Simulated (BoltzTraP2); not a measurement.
# Ca₂AsI: the thermopower peaks and the band gap

Ca₂AsI (space group R3̄m, No. 166); a = 4.268 Å and c = 21.613 Å. Bands from the unnamed code with r²SCAN, interpolated and summed by BoltzTraP2 with a constant relaxation time.

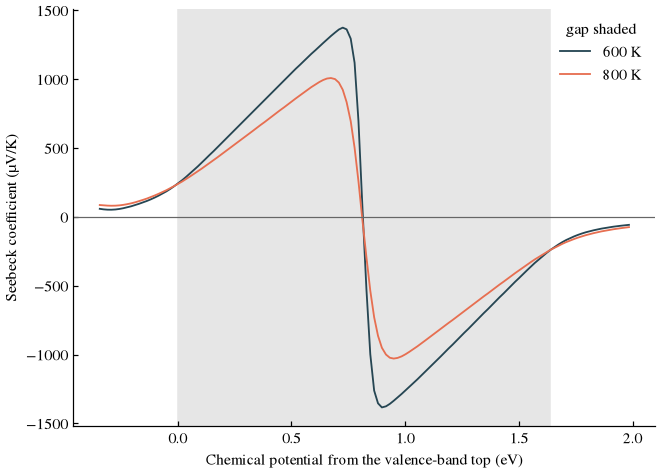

At 600 K S reaches 1374 µV/K on the hole side of the gap and −1384 µV/K on the electron side. It passes through zero at 0.81 eV, where the parts of holes and electrons cancel, close to the middle of the gap. The rule of Goldsmid and Sharp, E_g ≈ 2e|S|T at the largest |S|, gives 1.66 eV; the gap of these bands is 1.64 eV. r²SCAN tends to make gaps too small, and the peaks with them. The bands have no spin–orbit coupling, which in a crystal with I shifts and splits the band edges somewhat.

Values given without a source come from calculations.

Wall times in the study that this comes from, which may hold more runs than are used here (r2SCAN, Ca2AsI, 4 atoms), all on 2 threads of Intel Xeon Platinum 8375C at 2.90GHz (Ice Lake), shared host:

| program | run | k-mesh | cutoff | dense mesh | wall time |
| --- | --- | --- | --- | --- | --- |
| unnamed code | SCF | 9×9×9 | 500 eV | – | 14 s |
| unnamed code | SCF, dense-mesh levels and bands, from a saved state | 9×9×9 | 500 eV | 18×18×18 | 51 s |
| BoltzTraP2 | BoltzTraP2 interpolation and integration | – | – | 18×18×18 | 6.4 s |
